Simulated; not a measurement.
# CsGdZnSe3 (Cmcm): the equilibrium volume, part 2 of 2

At what volume is CsGdZnSe3 (Cmcm) free of pressure?

DFT PBE, scalar-relativistic, plane waves, PAW. Earlier steps stand in the parts before.

## 3. Full relaxation

The input, input.yaml:

```yaml
crystal:
  lattice:
    - [2.09112435, -7.90868809, 0.0]
    - [2.09112435, 7.90868809, 0.0]
    - [0.0, 0.0, 11.04547495]
  atoms:
    - { symbol: Cs, position: [0.25938, 0.74062, 0.75] }
    - { symbol: Cs, position: [0.74062, 0.25938, 0.25] }
    - { symbol: Gd, position: [0.0, 0.0, 0.5], spin: 7.58 }
    - { symbol: Gd, position: [0.0, 0.0, 0.0], spin: 7.58 }
    - { symbol: Zn, position: [0.5405, 0.4595, 0.75] }
    - { symbol: Zn, position: [0.4595, 0.5405, 0.25] }
    - { symbol: Se, position: [0.61978, 0.38022, 0.56018] }
    - { symbol: Se, position: [0.38022, 0.61978, 0.06018] }
    - { symbol: Se, position: [0.38022, 0.61978, 0.43982] }
    - { symbol: Se, position: [0.61978, 0.38022, 0.93982] }
    - { symbol: Se, position: [0.94552, 0.05448, 0.75] }
    - { symbol: Se, position: [0.05448, 0.94552, 0.25] }
basis:
  ecutwfc: 420
kpoints:
  mp_grid: { grid: [6, 6, 4] }
hamiltonian:
  xc: pbe
scf:
  occupations: { method: gaussian, width: 0.02 }
  lower_state_search: "off"
output:
  forces: true
  stress: true
  eigenvalues: true
  populations: true
  hubbard: { sites: [{ species: Gd, l: f }] }
  write_density: true
  write_potential: true
  elf: true
  volumetric_format: npy
magnetization:
  spin_polarized: true
relax:
  adjacent_minimum: "off"
  f_tol: 0.005
  max_steps: 80
  cell: { stress_tol: 0.05 }
```

Run with:

```
dft run input.yaml --threads 8 --pin off --max-ram 14336MiB --backend cpu --events-out ev --progress --plain --runs-dir out
```

The log of the run:

```text
Warning: RAYON_NUM_THREADS=8 ignored (pool sized by the plan → 8); use --threads N
Gd: projections on atomic orbitals take those of the free atom [Kr 4d10] 4f7 5s2 5p6 5d1 6s2, of charge +0.00 (hamiltonian.pseudopotentials.projection_atoms); the dataset's partial waves leave at most 2.5e-4 of an orbital's norm unspanned inside its sphere
Engine: dft, aarch64-unknown-linux-gnu
Pseudopotentials: kind: paw
Pseudopotential: Cs, paw, valence charge 9, recommended cutoff 420 eV (normal), Cs.paw
Pseudopotential: Gd, paw, valence charge 18, recommended cutoff 420 eV (normal), Gd.paw
Pseudopotential: Zn, paw, valence charge 12, recommended cutoff 420 eV (normal), Zn.paw
Pseudopotential: Se, paw, valence charge 16, recommended cutoff 420 eV (normal), Se.paw
Functional definition: PBE
  parameter kappa = 0.804
  parameter beta = 0.06672455060314922
  exchange = pbe_x(kappa = kappa, mu = beta*pi^2/3)
  correlation = pbe_c(beta = beta)
Crystal: 12 atoms, lattice volume = 365.341 Å³
Basis set: ecut = 420 eV, 7085 PW (Γ), exchange–correlation on 120×120×150 points (8 copies of the dense FFT grid, shifted against one another)
Bands: 114, of which v1, the nominal top of the filled ones, is band 87 counted from 1 (86 counted from 0)
Symmetry: 8 space group operations
Space group: Cmcm (ITA 63), of the structure as read, at distance tolerance 7.1e-5 Å
Magnetic group: BNS 63.457 (UNI 555), of the structure as read, at distance tolerance 7.1e-5 Å
k-points: 39 of 144
Non-local potential: Cs, projectors of the file, l = 0: 3, l = 1: 2, l = 2: 2, l = 3: 2
Non-local potential: Gd, projectors of the file, l = 0: 3, l = 1: 2, l = 2: 2, l = 3: 3
Non-local potential: Zn, projectors of the file, l = 0: 2, l = 1: 2, l = 2: 3, l = 3: 1
Non-local potential: Se, projectors of the file, l = 0: 2, l = 1: 2, l = 2: 3, l = 3: 1
PAW form: soft (Blöchl's): semilocal exchange-correlation on the pseudo side does not see the compensation charge
PAW one-centre angular grid: Cs, 194 points (default); XC on 64 Gauss nodes
PAW one-centre angular grid: Gd, 590 points (default); XC on 64 Gauss nodes
PAW one-centre angular grid: Zn, 590 points (default); XC on 64 Gauss nodes
PAW one-centre angular grid: Se, 590 points (default); XC on 64 Gauss nodes
Initial density: superposition of atomic densities (chi_scale 0.1, normalization cell, long waves kept (reshape's long-wave potential 0.03 eV rms))
Starting moments: Σ|m| = 15.16 μB on 2 of 12 sites
Initial wavefunctions: pseudopotential atomic-orbital guess
Functional: x = pbe(κ = 0.804, μ = 0.2195149727645171), c = pbe(β = 0.06672455060314922)
SCF iter   1: F=—  HF=-69514.149789 eV  |F-HF|=—  |Δ(HF+E_count)|=         —  Δρ=3.63e-1 (↑1.15e-1 ↓3.63e-1)  dr2=1.10e3  dr2_m=6.09e1  M=2.288 μB ∫|m|=2.318 μB  β_m=0.02  ethr=3.10e-3  ⟨swp⟩=6.0  Hψ=31611  notcnv=0  defer=59
Mixer restart at iter 1: flushing history
preconditioner: auto → Kerker (q_TF=auto, 2.411 Å⁻¹)  [metal: Δε(μ)=0.006 eV  Ē_g=9.585 eV  σ=0.020 eV  W_gap=0.18  n_scr=90 (ndim 8)  ℏωp=19.4 eV  f_vac=0.063  D(μ)=8.62/eV (n_scr^D=62)]
spin=Collinear: Kerker preconditioning applied to the charge; magnetization (m = ρ↑ − ρ↓) channel mixes plain (no charge-response kernel on spin).
SCF iter   2: F=—  HF=-69487.451970 eV  |F-HF|=—  |Δ(HF+E_count)|=    2.67e1  Δρ=3.22e-1 (↑1.07e-1 ↓3.22e-1)  dr2=9.05e2  dr2_m=4.70e1  M=2.483 μB ∫|m|=2.529 μB  β_m=0.03  ethr=3.10e-3  ⟨swp⟩=3.0  Hψ=15934  notcnv=0  defer=1258
Mixer restart at iter 2: flushing history
SCF iter   3: F=—  HF=-69474.731911 eV  |F-HF|=—  |Δ(HF+E_count)|=    1.27e1  Δρ=9.54e-2 (↑9.54e-2 ↓8.81e-2)  dr2=2.03e1  dr2_m=2.64e1  M=13.666 μB ∫|m|=13.721 μB  β_m=1.00  ethr=3.10e-3  ⟨swp⟩=3.4  Hψ=16085  notcnv=0  defer=1265
SCF iter   4: F=—  HF=-69475.339480 eV  |F-HF|=—  |Δ(HF+E_count)|=   6.08e-1  Δρ=2.89e-1 (↑4.30e-2 ↓2.89e-1)  dr2=5.38e2  dr2_m=5.57e1  M=3.836 μB ∫|m|=4.297 μB  β_m=0.03  ethr=3.10e-3  ⟨swp⟩=3.1  Hψ=17840  notcnv=0  defer=1230
Mixer restart at iter 4: flushing history
SCF iter   5: F=—  HF=-69469.839586 eV  |F-HF|=—  |Δ(HF+E_count)|=    5.50e0  Δρ=4.18e-2 (↑3.00e-2 ↓4.18e-2)  dr2=5.09e0  dr2_m=3.58e0  M=14.000 μB ∫|m|=14.023 μB  β_m=0.15  ethr=3.10e-3  ⟨swp⟩=3.2  Hψ=14839  notcnv=0  defer=1276
Mixer restart at iter 5: flushing history
SCF iter   6: F=—  HF=-69469.722093 eV  |F-HF|=—  |Δ(HF+E_count)|=   1.17e-1  Δρ=3.64e-2 (↑2.65e-2 ↓3.64e-2)  dr2=4.84e0  dr2_m=2.63e0  M=14.000 μB ∫|m|=14.018 μB  β_m=0.24  ethr=2.93e-3  ⟨swp⟩=2.0  Hψ=10937  notcnv=0  defer=1223
Mixer restart at iter 6: flushing history
SCF iter   7: F=—  HF=-69469.744706 eV  |F-HF|=—  |Δ(HF+E_count)|=   2.26e-2  Δρ=2.92e-2 (↑2.19e-2 ↓2.92e-2)  dr2=4.43e0  dr2_m=1.58e0  M=14.000 μB ∫|m|=14.015 μB  β_m=0.40  ethr=2.78e-3  ⟨swp⟩=1.5  Hψ=8214  notcnv=0  defer=1223
Mixer restart at iter 7: flushing history
SCF iter   8: F=—  HF=-69470.163842 eV  |F-HF|=—  |Δ(HF+E_count)|=   4.19e-1  Δρ=2.10e-2 (↑1.62e-2 ↓2.10e-2)  dr2=3.73e0  dr2_m=6.60e-1  M=14.000 μB ∫|m|=14.015 μB  β_m=0.66  ethr=2.55e-3  ⟨swp⟩=1.5  Hψ=8214  notcnv=0  defer=1223
Mixer restart at iter 8: flushing history
SCF iter   9: F=—  HF=-69471.358421 eV  |F-HF|=—  |Δ(HF+E_count)|=    1.19e0  Δρ=1.36e-2 (↑1.10e-2 ↓1.36e-2)  dr2=2.66e0  dr2_m=1.40e-1  M=14.000 μB ∫|m|=14.016 μB  β_m=0.30  ethr=2.15e-3  ⟨swp⟩=2.1  Hψ=9724  notcnv=0  defer=1242
Mixer restart at iter 9: flushing history
spin-set hold released at iteration 9 (site moments contracting): the magnetisation degrees of freedom join the quasi-Newton model from the next iteration; the mixer history was flushed
SCF iter  10: F=—  HF=-69473.610889 eV  |F-HF|=—  |Δ(HF+E_count)|=    2.25e0  Δρ=1.17e-2 (↑8.65e-3 ↓1.17e-2)  dr2=1.61e0  dr2_m=1.22e-1  M=14.000 μB ∫|m|=14.023 μB  β_m=0.65  ethr=1.53e-3  ⟨swp⟩=2.1  Hψ=11642  notcnv=0  defer=1242
SCF iter  11: F=—  HF=-69475.726839 eV  |F-HF|=—  |Δ(HF+E_count)|=    2.12e0  Δρ=2.65e-3 (↑2.46e-3 ↓2.65e-3)  dr2=2.55e-1  dr2_m=3.52e-4  M=14.000 μB ∫|m|=14.100 μB  β_m=0.73  ethr=9.25e-4  ⟨swp⟩=3.5  Hψ=14509  notcnv=0  defer=1236
SCF iter  12: F=—  HF=-69475.705030 eV  |F-HF|=—  |Δ(HF+E_count)|=   2.18e-2  Δρ=1.22e-3 (↑1.22e-3 ↓1.22e-3)  dr2=1.01e-1  dr2_m=1.45e-5  M=14.000 μB ∫|m|=14.068 μB  β_m=0.82  ethr=1.47e-4  ⟨swp⟩=3.1  Hψ=13830  notcnv=0  defer=1191
SCF iter  13: F=—  HF=-69475.693606 eV  |F-HF|=—  |Δ(HF+E_count)|=   1.14e-2  Δρ=1.16e-3 (↑9.37e-4 ↓1.16e-3)  dr2=5.09e-2  dr2_m=1.31e-4  M=14.000 μB ∫|m|=14.090 μB  β_m=0.75  ethr=5.80e-5  ⟨swp⟩=3.1  Hψ=12738  notcnv=0  defer=1191
SCF iter  14: F=—  HF=-69475.682737 eV  |F-HF|=—  |Δ(HF+E_count)|=   1.09e-2  Δρ=1.27e-3 (↑6.46e-4 ↓1.27e-3)  dr2=1.94e-2  dr2_m=4.04e-4  M=14.000 μB ∫|m|=14.056 μB  β_m=0.75  ethr=2.92e-5  ⟨swp⟩=3.0  Hψ=15839  notcnv=0  defer=1187
SCF iter  15: F=—  HF=-69475.678752 eV  |F-HF|=—  |Δ(HF+E_count)|=   3.98e-3  Δρ=2.22e-4 (↑2.22e-4 ↓2.17e-4)  dr2=2.66e-3  dr2_m=1.06e-5  M=14.000 μB ∫|m|=14.067 μB  β_m=0.70  ethr=1.12e-5  ⟨swp⟩=2.8  Hψ=14040  notcnv=0  defer=1182
SCF iter  16: F=—  HF=-69475.678186 eV  |F-HF|=—  |Δ(HF+E_count)|=   5.66e-4  Δρ=2.34e-4 (↑1.35e-4 ↓2.34e-4)  dr2=8.91e-4  dr2_m=2.76e-5  M=14.000 μB ∫|m|=14.069 μB  β_m=0.85  ethr=1.53e-6  ⟨swp⟩=2.0  Hψ=15079  notcnv=0  defer=1182
SCF iter  17: F=—  HF=-69475.678471 eV  |F-HF|=—  |Δ(HF+E_count)|=   2.85e-4  Δρ=1.18e-4 (↑1.17e-4 ↓1.18e-4)  dr2=3.95e-4  dr2_m=1.67e-7  M=14.000 μB ∫|m|=14.070 μB  β_m=0.77  ethr=5.12e-7  ⟨swp⟩=2.0  Hψ=12690  notcnv=0  defer=1182
SCF iter  18: F=—  HF=-69475.678442 eV  |F-HF|=—  |Δ(HF+E_count)|=   2.87e-5  Δρ=8.55e-5 (↑8.32e-5 ↓8.55e-5)  dr2=1.34e-4  dr2_m=1.32e-6  M=14.000 μB ∫|m|=14.070 μB  β_m=0.66  ethr=2.27e-7  ⟨swp⟩=2.0  Hψ=10656  notcnv=0  defer=1182
SCF iter  19: F=—  HF=-69475.678416 eV  |F-HF|=—  |Δ(HF+E_count)|=   2.69e-5  Δρ=3.90e-5 (↑3.29e-5 ↓3.90e-5)  dr2=4.40e-5  dr2_m=1.18e-6  M=14.000 μB ∫|m|=14.070 μB  β_m=0.83  ethr=7.68e-8  ⟨swp⟩=2.0  Hψ=10592  notcnv=0  defer=1182
SCF iter  20: F=—  HF=-69475.678356 eV  |F-HF|=—  |Δ(HF+E_count)|=   5.95e-5  Δρ=1.05e-5 (↑1.05e-5 ↓1.05e-5)  dr2=5.05e-6  dr2_m=8.93e-9  M=14.000 μB ∫|m|=14.069 μB  β_m=0.91  ethr=2.53e-8  ⟨swp⟩=2.0  Hψ=12300  notcnv=0  defer=1182
SCF iter  21: F=—  HF=-69475.678359 eV  |F-HF|=—  |Δ(HF+E_count)|=   3.30e-6  Δρ=5.72e-6 (↑4.25e-6 ↓5.72e-6)  dr2=9.22e-7  dr2_m=3.17e-8  M=14.000 μB ∫|m|=14.069 μB  β_m=0.96  ethr=2.90e-9  ⟨swp⟩=2.0  Hψ=10978  notcnv=0  defer=1182
SCF iter  22: F=—  HF=-69475.678360 eV  |F-HF|=—  |Δ(HF+E_count)|=   7.05e-7  Δρ=3.41e-6 (↑2.84e-6 ↓3.41e-6)  dr2=3.21e-7  dr2_m=8.30e-10  M=14.000 μB ∫|m|=14.069 μB  β_m=0.89  ethr=5.30e-10  ⟨swp⟩=2.0  Hψ=14290  notcnv=0  defer=1182
SCF iter  23: F=—  HF=-69475.678360 eV  |F-HF|=—  |Δ(HF+E_count)|=   1.20e-8  Δρ=1.80e-6 (↑1.35e-6 ↓1.80e-6)  dr2=1.02e-7  dr2_m=5.84e-10  M=14.000 μB ∫|m|=14.069 μB  β_m=0.88  ethr=1.84e-10  ⟨swp⟩=2.0  Hψ=14030  notcnv=0  defer=1182
SCF iter  24: F=-69475.678360 eV  HF=-69475.678360 eV  |F-HF|=1.10e-8  |Δ(HF+E_count)|=   1.27e-9  Δρ=7.89e-7 (↑7.31e-7 ↓7.89e-7)  dr2=3.51e-8  dr2_m=3.50e-11  M=14.000 μB ∫|m|=14.069 μB  ethr=5.75e-11  ⟨swp⟩=16.3  Hψ=69547  notcnv=0
SCF 1 converged in 24 iterations: F = -69475.678360 eV  dr2 = 3.51e-8
relax step   1: F+E_penalty+E_count = -69475.67836008 eV  Δ(F+E_penalty+E_count) = +0.000e0 eV  max|allowed force component| = 4.966e-2 eV/Å  Δτ_max = 0.0000 Å  P = +1.043 GPa  Ω = 365.341 Å³  (24 SCF iters, dr2 threshold 1.00e-7 eV, accepted)
[... 21 lines left out ...]
relax step   2: F+E_penalty+E_count = -69475.71371041 eV  Δ(F+E_penalty+E_count) = -3.535e-2 eV  max|allowed force component| = 1.287e-1 eV/Å  Δτ_max = 0.0272 Å  P = -0.135 GPa  Ω = 378.045 Å³  energy of the carried Pulay correction = -1.616e-3 eV  (10 SCF iters, dr2 threshold 1.20e-6 eV, accepted)
[... 29 lines left out ...]
relax step   4: F+E_penalty+E_count = -69475.72844694 eV  Δ(F+E_penalty+E_count) = -3.274e-3 eV  max|allowed force component| = 2.109e-2 eV/Å  Δτ_max = 0.0055 Å  P = +0.008 GPa  Ω = 381.195 Å³  energy of the carried Pulay correction = -2.008e-3 eV  (7 SCF iters, dr2 threshold 1.31e-7 eV, accepted)
[... 29 lines left out ...]
relax step   6: F+E_penalty+E_count = -69475.72871590 eV  Δ(F+E_penalty+E_count) = -2.690e-4 eV  max|allowed force component| = 4.567e-3 eV/Å  Δτ_max = 0.0052 Å  P = +0.005 GPa  Ω = 381.352 Å³  energy of the carried Pulay correction = -2.027e-3 eV  (10 SCF iters, accepted)
[... 31 lines left out ...]
relax step   8: F+E_penalty+E_count = -69475.73089305 eV  Δ(F+E_penalty+E_count) = -2.137e-3 eV  max|allowed force component| = 2.647e-3 eV/Å  Δτ_max = 0.0000 Å  P = -0.002 GPa  Ω = 381.583 Å³  stress off target by 7.60e-3 GPa  SCF on the basis re-selected at this cell (its energy is not comparable with the rows above)  (10 SCF iters)
[... 1 line left out ...]
SCF converged after 10 iterations
Magnetization: 14.0000 μB (94.0000 up, 80.0000 down)
Absolute magnetization: 14.0678 μB (∫|ρ↑−ρ↓|, with the PAW one-centre terms)
Spin contamination: 0.0220 ħ² per cell (⟨S²⟩ above its minimum at these occupations)
Per-site moments (μB) at R_I (Å): [(3.659728133113723e-5, 1.5323437287646533), (3.6597281332355655e-5, 1.5323437287646533), (6.89581810729011, 1.2005583493268408), (6.895818107290115, 1.2005583493268408), (0.0007202855476442866, 1.011735613031375), (0.0007202855476441764, 1.0117356130313757), (-0.0005937341586998994, 1.011735613031376), (-0.000593734158700493, 1.011735613031376), (-0.0005937341587001477, 1.0117356130313757), (-0.0005937341587007375, 1.011735613031375), (-0.00047485333350736806, 1.0687338547417273), (-0.0004748533335070469, 1.0687338547417273)]
Free energy (F): -69475.730893 eV
Harris-Foulkes:  -69475.730893 eV  (|F-HF|=5.97e-10)
Internal energy: -69475.730893 eV  (E = F + TS)
E sigma→0 (E₀):  -69475.730893 eV
Fermi energy:    7.031932 eV
--- Per-component energies (eV) ---
  E_band       = -2646.275594
  E_kinetic    = 2063.505726
  E_local      = -30572.819252  (includes V_loc(G=0)·N_el)
  E_nonlocal   = -1706.495320
  E_hartree    = 14377.258063
  E_xc         = -1717.940338
  E_vxc        = -1455.751207  (∫ρ·V_xc dr)
  E_paw        = -38156.623254  (= ΣΔE_a)
  E_vpaw       = 270.772477  (= ΣTr[D̂ρ^β])
  E_aug_tail   = -0.004266  (compensation charges beyond the density's cutoff)
  E_ewald      = -13762.612253
  E_smearing   = -0.000000  (= −TS)
  E_closure    = 0.000000  (closes the sum)
  Σ components = -69475.730893   (vs F -69475.730893, Δ=0.00e0)
--- Forces (eV/Å), atoms counted from 1 ---
  atom   1  Cs     0.00000000     0.00027257     0.00000000
  atom   2  Cs     0.00000000    -0.00027257     0.00000000
  atom   3  Gd    -0.00000000    -0.00000000     0.00000000
  atom   4  Gd    -0.00000000    -0.00000000     0.00000000
  atom   5  Zn     0.00000000    -0.00106206     0.00000000
  atom   6  Zn     0.00000000     0.00106206     0.00000000
  atom   7  Se     0.00000000     0.00264683     0.00260307
  atom   8  Se     0.00000000    -0.00264683     0.00260307
  atom   9  Se     0.00000000    -0.00264683    -0.00260307
  atom  10  Se     0.00000000     0.00264683    -0.00260307
  atom  11  Se     0.00000000    -0.00216842     0.00000000
  atom  12  Se     0.00000000     0.00216842     0.00000000
  max |Σ_I F_I| component: 8.67e-19 eV/Å
--- Stress (GPa, compression-positive) ---
       -0.001483       0.000000       0.000000
        0.000000      -0.007600       0.000000
        0.000000       0.000000       0.002147
  P = ⅓ Tr σ = -0.0023 GPa (-0.023 kbar)
--- Band table (eV; the first three rows and the last of 78) ---
[... 4 lines left out ...]
--- Relaxed structure (7 steps of the walk, 6 accepted, 1 SCFs on fresh bases) ---
  F+E_penalty+E_count = -69475.73089305 eV   max|allowed force component| = 2.647e-3 eV/Å   (the final SCF, on the basis selected at the relaxed cell)
  cell:  # Å, volume = 381.5832 Å³
    - [2.1102077298406066, -8.128759067308094, 0.0]
    - [2.1102077298406066, 8.128759067308094, 0.0]
    - [0.0, 0.0, 11.122688829816282]
  atoms:
    - { symbol: Cs, position: [0.2561048628304657, 0.7438951371695341, 0.7499999999999999] }
    - { symbol: Cs, position: [0.7438951371695341, 0.2561048628304657, 0.25] }
    - { symbol: Gd, position: [-5.712083977284472e-21, 5.7120839772844226e-21, 0.5] }
    - { symbol: Gd, position: [-5.712083977284483e-21, 5.712083977284412e-21, 2.781144468011849e-20] }
    - { symbol: Zn, position: [0.5366163773380525, 0.4633836226619475, 0.7499999999999999] }
    - { symbol: Zn, position: [0.4633836226619475, 0.5366163773380525, 0.25] }
    - { symbol: Se, position: [0.615709903832339, 0.384290096167661, 0.5622216066863855] }
    - { symbol: Se, position: [0.384290096167661, 0.615709903832339, 0.06222160668638559] }
    - { symbol: Se, position: [0.384290096167661, 0.615709903832339, 0.43777839331361434] }
    - { symbol: Se, position: [0.615709903832339, 0.384290096167661, 0.9377783933136141] }
    - { symbol: Se, position: [0.9441541265616277, 0.05584587343837233, 0.7499999999999999] }
    - { symbol: Se, position: [0.05584587343837233, 0.9441541265616277, 0.25] }
--- Löwdin populations: 12 sites ---
  site symbol       q [e]    m [muB]
     0     Cs      8.2405     0.0005
     1     Cs      8.2405     0.0005
     2     Gd     17.4851     6.9753
     3     Gd     17.4851     6.9753
     4     Zn     10.7486    -0.0013
     5     Zn     10.7486    -0.0013
     6     Se     16.7218     0.0078
     7     Se     16.7218     0.0078
     8     Se     16.7218     0.0078
     9     Se     16.7218     0.0078
    10     Se     16.7465     0.0061
    11     Se     16.7465     0.0061
  spilling = 0.003858 (of n_electrons = 174.000000)
--- Occupation matrices: 2 shells (Löwdin-built; ε = 2.00e-2, provisional) ---
  Gd2 f_4F: site group C2h (2/m)
  Gd2 f_4F up     Tr n = 6.9972  λ = 0.999 0.999 0.999 1.000 1.000 1.000 1.000  [7× z3 0.14 (T1u 0.43) Bu(0.57)]
  Gd2 f_4F dn     Tr n = 0.1573  λ = 0.000 0.009 0.010 0.013 0.034 0.041 0.050  [4× z(x2-y2) 0.24 (T2u 0.75) Au(0.50) | 3× z3 0.24 (T1u 1.00) Bu(0.67)]
  Gd3 f_4F: site group C2h (2/m)
  Gd3 f_4F up     Tr n = 6.9972  λ = 0.999 0.999 0.999 1.000 1.000 1.000 1.000  [7× z3 0.14 (T1u 0.43) Bu(0.57)]
  Gd3 f_4F dn     Tr n = 0.1573  λ = 0.000 0.009 0.010 0.013 0.034 0.041 0.050  [4× z(x2-y2) 0.24 (T2u 0.75) Au(0.50) | 3× z3 0.24 (T1u 1.00) Bu(0.67)]
  Tr n, λ and their labels are of the run-group-symmetrised matrices; stabiliser: 8 of 16 elements of G0×{1,Θ} (closed), max defect 8.6e-16 at τ = 4.2e-3
```

Run time: 6.9 min. Hardware: 8 threads of Arm Neoverse V1, shared host; peak memory 3.6 GiB.

Step by step:

| step | energy from step 1 (meV/atom) | largest force component (eV/Å) | pressure (GPa) | volume (Å³/atom) |
| --- | --- | --- | --- | --- |
| 1 | 0.0 | 0.050 | 1.04 | 30.445 |
| 2 | -2.9 | 0.129 | -0.13 | 31.504 |
| 3 | -3.9 | 0.042 | 0.01 | 31.761 |
| 4 | -4.2 | 0.021 | 0.01 | 31.766 |
| 5 | -4.2 | 0.031 | -0.01 | 31.778 |
| 6 | -4.2 | 0.005 | 0.01 | 31.779 |
| 7 | -4.2 | 0.002 | 0.00 | 31.799 |
| 8 | -4.4 | 0.003 | 0.00 | 31.799 |

Step 1 is the start. Step 5 was tried and not accepted. Step 8 repeats the geometry before it on a plane-wave basis chosen anew for the final cell, which shifts the energy by -0.2 meV/atom. The run keeps the 8 symmetry operations that it found, so it can't reach a distortion that breaks them.

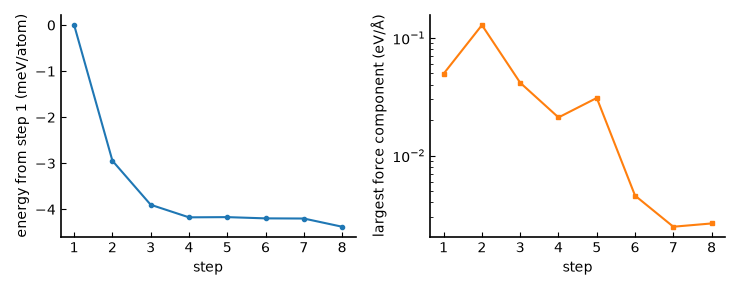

Energy and largest force along the relaxation.

This gives: volume 31.799 Å³/atom, pressure 0.00 GPa, mesh gap 1.31 eV, moments in the atoms' spheres Gd 6.90 μB.

## 4. The cell, before and after

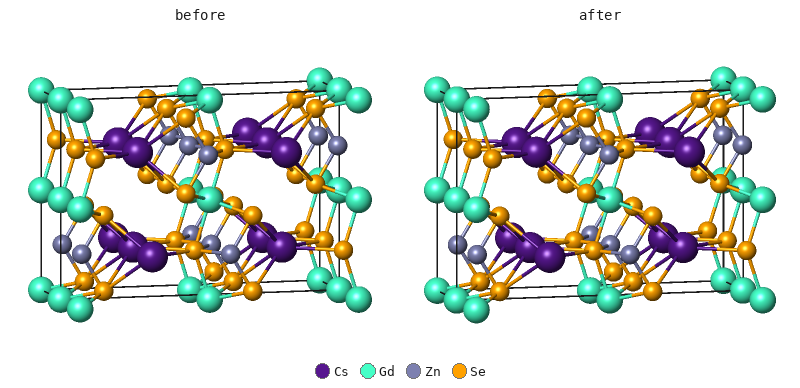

Before and after, drawn at the same scale. Drawn in the start's conventional cell.

How the cell compares, before and after:

| cell as typed | before | after | change |
| --- | --- | --- | --- |
| a (Å) | 8.180 | 8.398 | +2.7 % |
| b (Å) | 8.180 | 8.398 | +2.7 % |
| c (Å) | 11.045 | 11.123 | +0.7 % |
| γ (°) | 150.38 | 150.89 | +0.52° |
| volume (Å³/atom) | 30.445 | 31.799 | +4.4 % |
| shortest distance (Å) | 2.443 | 2.453 | +0.4 % |
| space group | Cmcm | Cmcm | same |

## 5. Results

This closing draws on all 2 parts. Changes of volume or cell count from the first structure of part 1.

| quantity | value |
| --- | --- |
| volume | 31.799 Å³/atom |
| pressure | 0.00 GPa |
| conventional cell | a = 4.220 Å, b = 16.258 Å, c = 11.123 Å, α = 90.00°, β = 90.00°, γ = 90.00° |
| gap on the mesh | 1.31 eV |
| spin moments in spheres | Gd 6.90 μB |

From the first run shown, the volume went from 30.45 to 31.80 Å³/atom (+4.4 %) in 2 runs, where the pressure is zero within 0.01 GPa. No U or exact exchange acts on the open f shell of Gd, so the gap holds for this level alone and is likely too small. Spin–orbit coupling is left out, though the cell holds Gd; it splits the 4f levels.
